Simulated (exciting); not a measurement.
# X-ray absorption near the S K edge of CdS, electron and core hole interacting

Greenockite (CdS) in the hexagonal space group P6₃mc, a = 4.150 Å and c = 6.737 Å. The absorbing S atom has four Cd at 2.53 to 2.54 Å as nearest neighbours. The all-electron program exciting solved the Bethe–Salpeter equation for the S K edge on PBE bands, with 35 empty bands on 4 × 4 × 2 k-points and a Lorentzian half width of 0.45 eV. The legend names which part of the interaction between the excited electron and the core hole is kept.

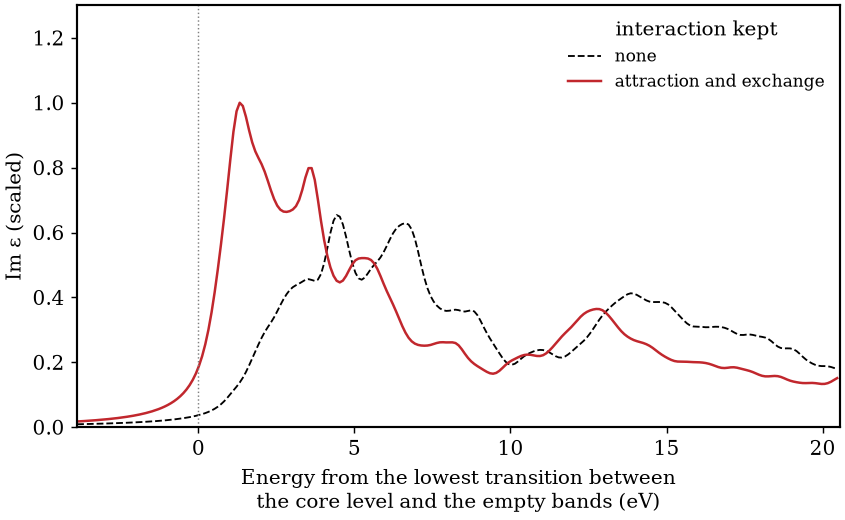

In the range drawn the curve without any interaction is highest at 4.5 and 6.6 eV, the one with the full interaction at 1.3 eV. Of the absorption drawn, the part below 3 eV rises from 9 to 31 %: the attraction between the electron and the hole moves weight down. The first bright line lies 0.7 eV above the plot's zero but 0.4 eV below the lowest transition that this mesh of k-points holds: the core hole attracts the electron, but whether it binds it this run doesn't tell. On 32 k-points such energies aren't converged. Fine structure above the first lines is partly a ripple of the mesh.

Values given without a source come from calculations.

Measured cost of this study's runs, whether or not they are used above (exciting, PBE, LAPW, CdS, 4 atoms, k-mesh 4×4×2), on shared hosts:

| run | empty bands | hardware | runs | wall time |
| --- | --- | --- | --- | --- |
| SCF | – | 4 MPI ranks of Intel Xeon at 2.70GHz | 2 | 40 to 48 s each |
| core-level BSE | 35 | 4 MPI ranks of Intel Xeon at 2.70GHz | 1 | 19 min |
| independent-particle core spectrum, from stored matrix elements | 35 | 4 threads of Intel Xeon at 2.70GHz | 1 | 3 s |

Each time is that of one step. Some steps read the files of earlier runs, which need not all be listed here.
